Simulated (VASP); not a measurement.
# Counting the atoms in a cell of FeCo

FeCo, cubic, space group Pm3̄m (No. 221), with a = 2.793 Å. The picture shows the structure after relaxing cell and atoms with PBEsol in VASP.

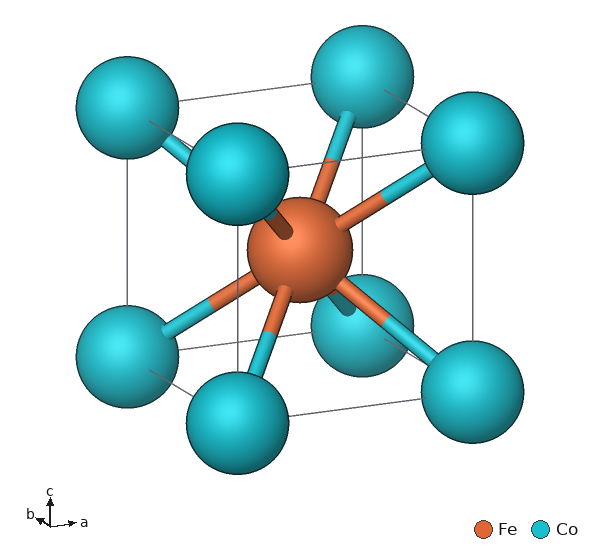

The picture shows more atoms than one cell owns: a corner is shared by eight cells, an edge by four and a face by two. That gives:

| element | place | drawn | share of each | atoms |
| --- | --- | --- | --- | --- |
| Fe | inside | 1 | 1 | 1 |
| Co | at a corner | 8 | 1/8 | 1 |

So the cell holds 1 Fe and 1 Co, which is one formula unit of FeCo.

Its volume is 21.79 Å³ and the atoms in it weigh 114.78 u, so the density is 114.78 × 1.6605 / 21.79 = 8.75 g/cm³.

Measured cost: 20 s on 4 MPI ranks of Intel Xeon Platinum 8488C (Sapphire Rapids), shared host (VASP, cell relaxation, PBEsol, spin-polarised, FeCo, 2 atoms, k-mesh 9×9×9, cutoff 450 eV).
